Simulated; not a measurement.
# H: the cost of one run

Computed with an electronic-structure code (DFT LDA, scalar-relativistic, plane waves, PAW, unless a step's input says otherwise).

1 further run of the same task is left out (set aside as unsound or not needed).

## 1. The system as given

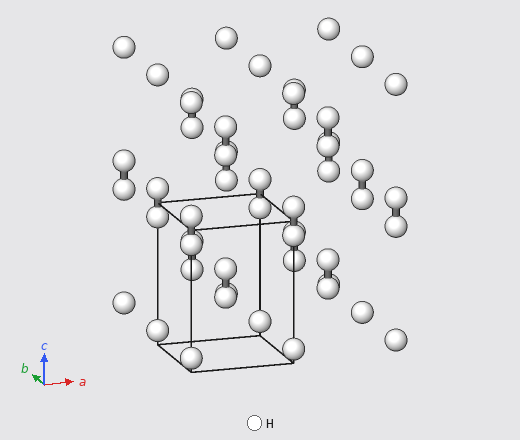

Start, viewed slightly off an axis; hydrogen white. 2×2×2 cells are drawn. Atoms on the faces are drawn again on the opposite ones. The cell drawn here is the conventional one.

As a file:

```xyz
2
Lattice="-1.4102 1.4102 1.9306 1.4102 -1.4102 1.9306 1.4102 1.4102 -1.9306" Properties=species:S:1:pos:R:3 pbc="T T T"
H     0.0000    0.0000    3.4757
H     0.0000    0.0000    0.3855
```

It goes back to an entry of the Materials Project, which need not be the stable form.

This cell was relaxed beforehand with the same method: volume 7.68 Å³/atom, gap on the mesh 7.18 eV.

## 2. Relaxing at 12 GPa

What is minimised here is the enthalpy; the energy can go up as the cell is squeezed.

File input.yaml:

```yaml
crystal:
  lattice:
    - [-1.4101864863, 1.4101864863, 1.9306382503]
    - [1.4101864863, -1.4101864863, 1.9306382503]
    - [1.4101864863, 1.4101864863, -1.9306382503]
  atoms:
    - { symbol: H, position: [0.9001528111, 0.9001528111, 0.0] }
    - { symbol: H, position: [0.0998471889, 0.0998471889, 0.0] }
basis:
  ecutwfc: 420
kpoints:
  mp_grid: { grid: [12, 12, 12] }
hamiltonian:
  xc: lda
scf:
  occupations: { method: fixed }
output:
  forces: true
  stress: true
  eigenvalues: true
relax:
  adjacent_minimum: "off"
  f_tol: 0.001
  max_steps: 60
  cell: { stress_tol: 0.02, p_target: 12.0 }
```

Q: Estimate wall time and peak memory on 1 thread of an x86-64 CPU, shared host.

About 5.1 s, with a peak of 0.32 GiB.
